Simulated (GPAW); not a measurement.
# SrPb2N2: what the settings do to the optical spectrum

Aim: to see which settings the spectrum of SrPb2N2 depends on, and what each costs.

Method: DFT, PBE, plane-wave PAW (GPAW data sets), scalar-relativistic, RPA, optical limit, in GPAW 26.7.0.

### 1. The structure

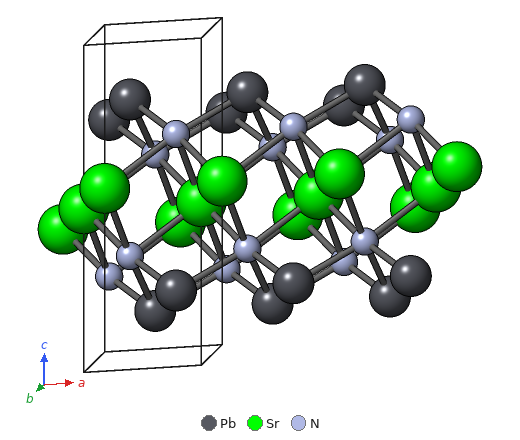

The cell as given, from a free direction (lead dark grey, strontium green, nitrogen light blue). 3×2×1 cells are drawn. Some periodic images of atoms are drawn too.

### 2. Ground state

First the ground state: is it a metal or has it a gap?

This step: DFT, PBE, plane-wave PAW (GPAW data sets), scalar-relativistic, ground state (GPAW 26.7.0).

Contents of gs.py:

```python
from ase import Atoms
from ase.dft.bandgap import bandgap
from gpaw import GPAW, PW, FermiDirac

atoms = Atoms(['Pb', 'Pb', 'Sr', 'N', 'N'],
              cell=[[3.582427951592, 0.000000000000, 0.000000000000],
                    [-1.791213975796, 3.102473613306, 0.000000000000],
                    [0.000000000000, 0.000000000000, 9.484962501700]],
              scaled_positions=[[0.333333333333, 0.666666666667, 0.806135130000],
                                [0.666666666667, 0.333333333333, 0.193864870000],
                                [0.000000000000, 0.000000000000, 0.500000000000],
                                [0.333333333333, 0.666666666667, 0.327671270000],
                                [0.666666666667, 0.333333333333, 0.672328730000]],
              pbc=[True, True, True])
atoms.calc = GPAW(mode=PW(450), xc='PBE', kpts={'size': (7, 7, 3), 'gamma': True},
                  occupations=FermiDirac(0.05), maxiter=150, txt='gs.txt')
print('energy (eV)', atoms.get_potential_energy())
print('Fermi level (eV)', atoms.calc.get_fermi_level())
print('valence electrons', atoms.calc.get_number_of_electrons())
print('gap (eV)', bandgap(atoms.calc, output=None)[0])
print('direct gap (eV)', bandgap(atoms.calc, direct=True, output=None)[0])
atoms.calc.write('gs.gpw')
```

Command:

```
OMP_NUM_THREADS=1 python gs.py
```

Numbers of over 12 decimals in the logs are rounded to 6 here.

What it wrote:

```text
__  _  _
 | _ |_)|_||  |
 |__||  | ||/\| - 26.7.0

Versions:
  Python: 3.12.14
  ASE:    3.29.0
  Numpy:  2.5.5
  Scipy:  1.18.1
  Libxc:  7.0.0

Input parameters:
  mode=PW(ecut=450.000000),
  kpts=MonkhorstPack(size=(7, 7, 3), gamma=True),
  maxiter=150,
  occupations=Occupations(name='fermi-dirac', width=0.05, fixmagmom=False),
  xc=XC(name='PBE')

Diagonalizing LCAO Hamiltonian
Converting LCAO to pw mode

[...]
|         16 |        -1.218 |     2.000 |
|         17 |        -0.274 |     2.000 |
[...]
|         29 |        12.885 |     0.000 |
|         30 |        13.627 |     0.000 |

Gap: 0.306 eV
Transition (v -> c):
  (s=0, k=0, n=23, [0.00, 0.00, 0.00]) -> (s=0, k=0, n=24, [0.00, 0.00, 0.00])
No difference between direct/indirect transitions

--- standard output ---
energy (eV) -24.575700
Fermi level (eV) 6.876019
valence electrons 48.0
gap (eV) 0.305947
direct gap (eV) 0.305947
[key lines of the parts left out:]
Converged in 11 steps
Free energy:     -24.575829
dipole moment: (-7.021936, -12.162350, 0.000016)  # |e|*Ang
```

Wall time 22 s (1 thread of Intel Xeon Platinum 8488C (Sapphire Rapids), shared host); peak memory 0.19 GiB.

This step gave:

- energy: -24.58 eV
- Fermi energy: 6.876 eV
- gap on the k-mesh: 0.3059 eV
- direct gap on the mesh: 0.3059 eV
- electrons: 48

There is a gap, 0.31 eV on this mesh (points off the mesh can give less), so no carriers' term is needed.

### 3. Bands for the response

At the fixed density, many empty bands are solved on the mesh of the response, since the spectrum sums over them.

This step: DFT, PBE, plane-wave PAW (GPAW data sets), scalar-relativistic, bands at fixed density (GPAW 26.7.0).

Contents of nscf.py:

```python
from ase.dft.bandgap import bandgap
from gpaw import GPAW, FermiDirac

calc = GPAW('gs.gpw').fixed_density(kpts={'size': (12, 12, 6), 'gamma': True}, nbands=65, convergence={'bands': 59},
                                    occupations=FermiDirac(0.001), txt='nscf.txt')
print('gap (eV)', bandgap(calc, output=None)[0])
print('direct gap (eV)', bandgap(calc, direct=True, output=None)[0])
print('top band over the Fermi level (eV)', min(calc.get_eigenvalues(kpt=k)[58] for k in range(len(calc.get_ibz_k_points()))) - calc.get_fermi_level())
calc.write('full.gpw', mode='all')
```

Command:

```
OMP_NUM_THREADS=1 python nscf.py
```

What it wrote:

```text
Diagonalizing LCAO Hamiltonian
Converting LCAO to pw mode
convergence criteria:
- Maximum integral of absolute [eigenst]ate change: 4e-08 eV^2 / valence electron
maximum number of iterations: 150

SCF iterations
|iter     |      energy | eigst |  dens |
|iter:   1||             | +3.23 |       |
|iter:   2||             | +2.07 |       |
|iter:   3||             | +1.06 |       |
[...]
|iter:  14||             | -6.59 |       |
|iter:  15||             | -7.10 |       |
|iter:  16||             | -7.58c|       |
SCF steps: 16
  __  _  _
 | _ |_)|_||  |
 |__||  | ||/\| - 26.7.0

Versions:
  Python: 3.12.14
  ASE:    3.29.0
  Numpy:  2.5.5
  Scipy:  1.18.1
  Libxc:  7.0.0

Input parameters:
  mode=PW(ecut=450.000000),
  convergence={'bands': 59},
  gpts=array([18, 18, 48]),
  kpts=MonkhorstPack(size=(12, 12, 6), gamma=True),
  maxiter=150,
  nbands=65,
  occupations=Occupations(name='fermi-dirac', width=0.001, fixmagmom=False),
  parallel={},
  xc=XC(name='PBE')

--- standard output ---
gap (eV) 0.305947
direct gap (eV) 0.305947
top band over the Fermi level (eV) 21.083535
```

It took 4.4 min on 1 thread; peak memory 0.47 GiB.

### 4. Dielectric function, RPA

Transitions between filled and empty bands, summed over the zone, give the optical response, so mesh, band count and broadening shape it.

The induced potential is part of this response.

This step: DFT, PBE, plane-wave PAW (GPAW data sets), scalar-relativistic, RPA, optical limit (GPAW 26.7.0).

Contents of df.py:

```python
from gpaw.response.df import DielectricFunction

df = DielectricFunction('full.gpw', frequencies={'type': 'nonlinear', 'domega0': 0.03, 'omega2': 8},
                        ecut=80,
                        eta=0.15,
                        nbands=59,
                        txt='df.txt')
for direction in ['x', 'z']:
    df.get_dielectric_function(xc='RPA', direction=direction, filename=f'df_{direction}.csv')
```

Command:

```
OMP_NUM_THREADS=1 python df.py
```

What it wrote:

```text
Using integrator: PointIntegrator
NonLinearFrequencyDescriptor(from 0.000 to 58.017 eV, 484 points)
Nonperiodic BCs:  [False False False]
Using integrator: PointIntegrator
NonLinearFrequencyDescriptor(from 0.000 to 58.017 eV, 484 points)
Nonperiodic BCs:  [False False False]

Calculating chi0 body with:
    Ground state adapter containing:
    Number of spins: 1
    Number of kpoints: 864
    Number of irreducible kpoints: 100
    Number of completely occupied states: 24
    Number of partially occupied states: 24

    Linear response parametrization:
    q_c: [0.0, 0.0, 0.0]
[...]
Calculating chi0 optical extensions with:
    Ground state adapter containing:
    Number of spins: 1
    Number of kpoints: 864
    Number of irreducible kpoints: 100
    Number of completely occupied states: 24
    Number of partially occupied states: 24

    Linear response parametrization:
    Number of frequency points: 484
    Planewave cutoff: 80.0
    Number of bands: 59
    Number of planewaves: 187
    Broadening (eta): 0.15
Integrating chi0 head and wings.

Symmetries of q_c:
    Direct symmetries (Uq -> q): 12
    Indirect symmetries (TUq -> q): 0
In total 12 allowed symmetries.

100 groups of equivalent kpoints. 88.425926% reduction.

Integral kind: spectral function wings
```

It took 56 s on 1 thread; peak memory 1.1 GiB.

This step gave:

```
electronic dielectric constant ε∞, mean over x, y and z (by symmetry where fewer were run) : 10.74
```

The Im ε has structure finer than the step of the table below, so its rows give means over 1 eV, whole bins alone (the curve runs from 0 to 15.0 eV). Peaks (eV: height): E ∥ x 3.6: 13.1; E ∥ z 0.3: 4.76, 1.0: 2.69, 3.0: 6.81, 4.7: 9.31, 8.7: 3.89.

Sum at mesh points, not converged in k; values under the direct gap are tails of Lorentzian lines. The Im ε by photon energy; means over each step:

```csv
photon energy (eV),E ∥ x,E ∥ z
1,0.901,1.80
2,4.03,3.48
3,9.36,5.49
4,12.5,5.85
5,9.31,7.79
6,6.44,4.37
7,4.13,3.51
8,2.44,3.01
9,1.97,3.40
10,1.72,2.65
11,1.09,1.54
12,0.889,1.03
13,0.762,0.660
14,0.693,0.664
```

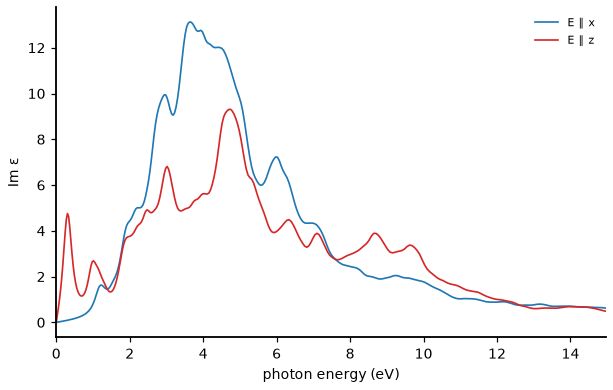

Im ε against photon energy.

### 5. ALDA kernel

ALDA on top of RPA lets exchange and correlation respond too.

This step: DFT, PBE, plane-wave PAW (GPAW data sets), scalar-relativistic, linear-response TDDFT with the ALDA kernel, optical limit (GPAW 26.7.0).

df.py, as its differences from that of step 4:

```diff
@@ -7,3 +7,3 @@
                         txt='df.txt')
-for direction in ['x', 'z']:
-    df.get_dielectric_function(xc='RPA', direction=direction, filename=f'df_{direction}.csv')
+for direction in ['x']:
+    df.get_dielectric_function(xc='ALDA', direction=direction, filename=f'df_{direction}.csv')
```

Command:

```
OMP_NUM_THREADS=1 python df.py
```

What it wrote:

```text
Using integrator: PointIntegrator
NonLinearFrequencyDescriptor(from 0.000 to 58.017 eV, 484 points)
Nonperiodic BCs:  [False False False]
Using integrator: PointIntegrator
NonLinearFrequencyDescriptor(from 0.000 to 58.017 eV, 484 points)
Nonperiodic BCs:  [False False False]

Calculating chi0 body with:
    Ground state adapter containing:
    Number of spins: 1
    Number of kpoints: 864
    Number of irreducible kpoints: 100
    Number of completely occupied states: 24
    Number of partially occupied states: 24

    Linear response parametrization:
    q_c: [0.0, 0.0, 0.0]
[...]
Calculating chi0 optical extensions with:
    Ground state adapter containing:
    Number of spins: 1
    Number of kpoints: 864
    Number of irreducible kpoints: 100
    Number of completely occupied states: 24
    Number of partially occupied states: 24

    Linear response parametrization:
    Number of frequency points: 484
    Planewave cutoff: 80.0
    Number of bands: 59
    Number of planewaves: 187
    Broadening (eta): 0.15
Integrating chi0 head and wings.

Symmetries of q_c:
    Direct symmetries (Uq -> q): 12
    Indirect symmetries (TUq -> q): 0
In total 12 allowed symmetries.

100 groups of equivalent kpoints. 88.425926% reduction.

Integral kind: spectral function wings
```

It took 70 s on 1 thread; peak memory 2.3 GiB.

Numbers from this step:

| Item | Value |
| --- | --- |
| electronic dielectric constant ε∞ along x | 10.72 |

The runs together. Im ε against photon energy; read off at these points:

```csv
photon energy (eV),base run,ALDA kernel
0.0,0,0
1.0,0.805,0.866
2.0,4.44,5.02
3.0,9.87,11.4
3.6,13.1,14.7
4.0,12.6,13.4
5.0,9.75,9.39
6.0,7.22,7.13
7.0,4.33,4.17
8.0,2.44,2.28
9.0,1.95,1.97
10.0,1.77,1.85
11.0,1.03,1.05
12.0,0.887,0.908
13.0,0.765,0.795
14.0,0.707,0.715
```

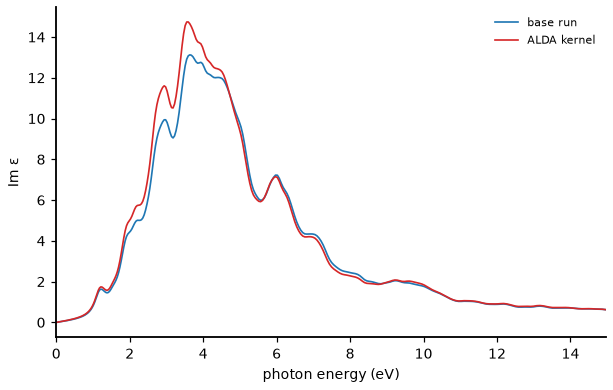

Im ε, plotted against photon energy.

ε∞ along x goes from 10.1 to 10.7, at about the same cost with the bands' step included (this step alone took 70 s, against 56 s). The two runs hold different numbers of directions, so their times don't compare closely.

### 6. Broadening, 0.5 eV

Only the lines' width or shape changes, not the transitions.

This step: DFT, PBE, plane-wave PAW (GPAW data sets), scalar-relativistic, RPA, optical limit (GPAW 26.7.0).

Contents of df.py:

```python
from gpaw.response.df import DielectricFunction

df = DielectricFunction('full.gpw', frequencies={'type': 'nonlinear', 'domega0': 0.03, 'omega2': 8},
                        ecut=80,
                        eta=0.5,
                        nbands=59,
                        txt='df.txt')
for direction in ['x']:
    df.get_dielectric_function(xc='RPA', direction=direction, filename=f'df_{direction}.csv')
```

Command:

```
OMP_NUM_THREADS=1 python df.py
```

What it wrote:

```text
Using integrator: PointIntegrator
NonLinearFrequencyDescriptor(from 0.000 to 58.017 eV, 484 points)
Nonperiodic BCs:  [False False False]
Using integrator: PointIntegrator
NonLinearFrequencyDescriptor(from 0.000 to 58.017 eV, 484 points)
Nonperiodic BCs:  [False False False]

Calculating chi0 body with:
    Ground state adapter containing:
    Number of spins: 1
    Number of kpoints: 864
    Number of irreducible kpoints: 100
    Number of completely occupied states: 24
    Number of partially occupied states: 24

    Linear response parametrization:
    q_c: [0.0, 0.0, 0.0]
[...]
Calculating chi0 optical extensions with:
    Ground state adapter containing:
    Number of spins: 1
    Number of kpoints: 864
    Number of irreducible kpoints: 100
    Number of completely occupied states: 24
    Number of partially occupied states: 24

    Linear response parametrization:
    Number of frequency points: 484
    Planewave cutoff: 80.0
    Number of bands: 59
    Number of planewaves: 187
    Broadening (eta): 0.5
Integrating chi0 head and wings.

Symmetries of q_c:
    Direct symmetries (Uq -> q): 12
    Indirect symmetries (TUq -> q): 0
In total 12 allowed symmetries.

100 groups of equivalent kpoints. 88.425926% reduction.

Integral kind: spectral function wings
```

Elapsed: 63 s, on 1 thread; peak memory 1 GiB.

Numbers from this step:

```
electronic dielectric constant ε∞ along x : 9.841
```

The runs together. The Im ε by photon energy; read off at these points:

```csv
photon energy (eV),base run,"broadening, 0.5 eV"
0.0,0,0
1.0,0.805,1.25
2.0,4.44,4.13
3.0,9.87,8.19
3.6,13.1,10.1
4.0,12.6,10.4
5.0,9.75,8.47
6.0,7.22,6.15
7.0,4.33,4.17
8.0,2.44,2.68
9.0,1.95,2.08
10.0,1.77,1.73
11.0,1.03,1.21
12.0,0.887,0.973
13.0,0.765,0.829
14.0,0.707,0.739
```

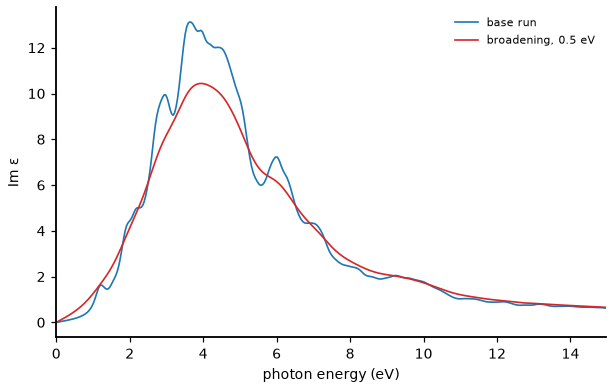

Im ε, plotted against photon energy.

ε∞ along x goes from 10.1 to 9.84, at about the same cost with the bands' step included (this step alone took 63 s, against 56 s). The two runs hold different numbers of directions, so their times don't compare closely.

### 7. A changed input

In this try the input is made faulty on purpose, to show what that does.

df.py, as its differences from that of step 6:

```diff
@@ -4,3 +4,3 @@
                         ecut=80,
-                        eta=0.5,
+                        eta=0.005,
                         nbands=59,
```

Command:

```
OMP_NUM_THREADS=1 python df.py
```

What it wrote:

```text
Using integrator: PointIntegrator
NonLinearFrequencyDescriptor(from 0.000 to 58.017 eV, 484 points)
Nonperiodic BCs:  [False False False]
Using integrator: PointIntegrator
NonLinearFrequencyDescriptor(from 0.000 to 58.017 eV, 484 points)
Nonperiodic BCs:  [False False False]

Calculating chi0 body with:
    Ground state adapter containing:
    Number of spins: 1
    Number of kpoints: 864
    Number of irreducible kpoints: 100
    Number of completely occupied states: 24
    Number of partially occupied states: 24

    Linear response parametrization:
    q_c: [0.0, 0.0, 0.0]
    Number of frequency points: 484
    Planewave cutoff: 80.0
    Number of bands: 59
    Number of planewaves: 187
    Broadening (eta): 0.005

Integrating chi0 body.

Symmetries of q_c:
    Direct symmetries (Uq -> q): 12
    Indirect symmetries (TUq -> q): 0
In total 12 allowed symmetries.

100 groups of equivalent kpoints. 88.425926% reduction.

Integral kind: spectral function

Calculating chi0 optical extensions with:
    Ground state adapter containing:
    Number of spins: 1
    Number of kpoints: 864
    Number of irreducible kpoints: 100
    Number of completely occupied states: 24
    Number of partially occupied states: 24

    Linear response parametrization:
    Number of frequency points: 484
    Planewave cutoff: 80.0
    Number of bands: 59
    Number of planewaves: 187
    Broadening (eta): 0.005
Integrating chi0 head and wings.

Symmetries of q_c:
    Direct symmetries (Uq -> q): 12
    Indirect symmetries (TUq -> q): 0
In total 12 allowed symmetries.

100 groups of equivalent kpoints. 88.425926% reduction.

Integral kind: spectral function wings
```

It took 64 s on 1 thread; peak memory 1 GiB.

The run finished. A setting was moved off its sound value on purpose, so it serves as a test and not as the result.

The fault put into the input: a broadening far under the mesh's level spacing.

The base run's input doesn't have this fault.

ε∞ along x stays at 10.1, at about the same cost with the bands' step included (this step alone took 64 s, against 56 s). The lines are 0.005 eV wide here and 0.15 eV there, which moves peaks by itself.

The Im ε has structure finer than the step of the table below, so its rows give means over 1 eV, whole bins alone (the curve runs from 0 to 15.0 eV). Peaks (eV: height): sound run 3.6: 13.1; this run 3.0: 16.0, 3.5: 18.5, 3.7: 16.4, 4.0: 18.1, 4.2: 15.0, 4.4: 13.9, 4.5: 15.1.

The runs together. Im ε against photon energy; means over each step:

```
photon energy (eV)  sound run  this run
                 1      0.901     0.623
                 2       4.03      3.84
                 3       9.36      9.81
                 4       12.5      13.8
                 5       9.31      9.73
                 6       6.44      6.66
                 7       4.13      4.01
                 8       2.44      2.26
                 9       1.97      1.91
                10       1.72      1.74
                11       1.09      1.02
                12      0.889     0.853
                13      0.762     0.726
                14      0.693     0.669
```

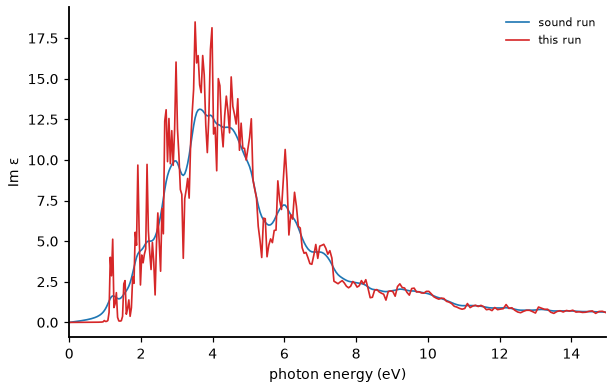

Im ε against photon energy.

### 8. Local-field cutoff, 130 eV

Local fields come from the short-wavelength part of the response; the cutoff sets how many plane waves describe it.

Contents of df.py:

```python
from gpaw.response.df import DielectricFunction

df = DielectricFunction('full.gpw', frequencies={'type': 'nonlinear', 'domega0': 0.03, 'omega2': 8},
                        ecut=130,
                        eta=0.15,
                        nbands=59,
                        txt='df.txt')
for direction in ['z']:
    df.get_dielectric_function(xc='RPA', direction=direction, filename=f'df_{direction}.csv')
```

Command:

```
OMP_NUM_THREADS=1 python df.py
```

What it wrote:

```text
Using integrator: PointIntegrator
NonLinearFrequencyDescriptor(from 0.000 to 58.017 eV, 484 points)
Nonperiodic BCs:  [False False False]
Using integrator: PointIntegrator
NonLinearFrequencyDescriptor(from 0.000 to 58.017 eV, 484 points)
Nonperiodic BCs:  [False False False]

Calculating chi0 body with:
    Ground state adapter containing:
    Number of spins: 1
    Number of kpoints: 864
    Number of irreducible kpoints: 100
    Number of completely occupied states: 24
    Number of partially occupied states: 24

    Linear response parametrization:
    q_c: [0.0, 0.0, 0.0]
[...]
Calculating chi0 optical extensions with:
    Ground state adapter containing:
    Number of spins: 1
    Number of kpoints: 864
    Number of irreducible kpoints: 100
    Number of completely occupied states: 24
    Number of partially occupied states: 24

    Linear response parametrization:
    Number of frequency points: 484
    Planewave cutoff: 130.0
    Number of bands: 59
    Number of planewaves: 371
    Broadening (eta): 0.15
Integrating chi0 head and wings.

Symmetries of q_c:
    Direct symmetries (Uq -> q): 12
    Indirect symmetries (TUq -> q): 0
In total 12 allowed symmetries.

100 groups of equivalent kpoints. 88.425926% reduction.

Integral kind: spectral function wings
```

Run time: 1.8 min. Hardware: 1 thread; peak memory 3.3 GiB.

Numbers from this step:

```
electronic dielectric constant ε∞ along z : 12.06
```

(Part 1 of 2 ends here.)

[Machine, clock and banner lines and Python warnings are left out of the logs.]

[Logs are printed without paths, hosts, clocks, repeated set-up lines and the standing remarks that a program may print on its own settings, such as how far it seeks lower states.]

[Hosts, paths, dates, database ids (printed as entryN), source tags and the programs' standing remarks are cut or masked in the printed files.]
